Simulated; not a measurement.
# LiTiO₂ seen along its three axes

LiTiO₂, tetragonal, space group I4₁/amd (No. 141), a = 4.026 Å and c = 8.363 Å. This is the relaxed structure, by PBEsol.

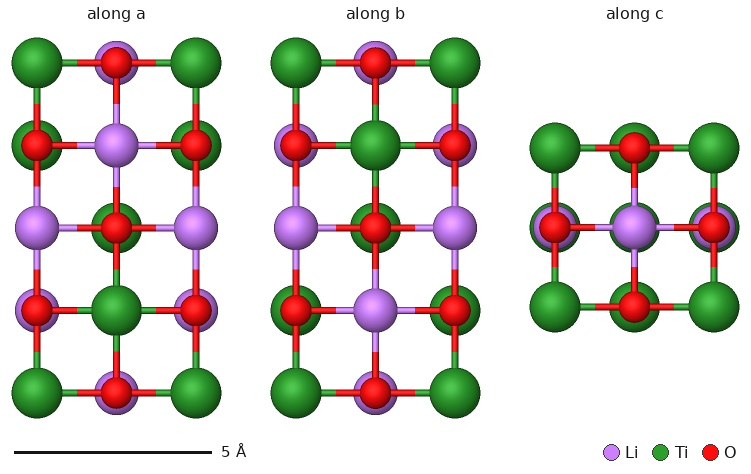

Down c the outline of the cell is a square, 4.03 Å on a side. The other two views show the cell's height c = 8.36 Å.

Atoms that lie behind one another merge in such a view: the 45 balls drawn show at 15 places down a, 15 places down b and 9 places down c.

The structure is taken as given: this run doesn't tell whether it is the form that the compound takes at room conditions.

Cost of the run (cell relaxation, PBEsol, LiTiO2, 8 atoms, k-mesh 13×13×13, cutoff 420 eV): 37 s of wall time on 4 threads of Arm Neoverse V2, shared host.
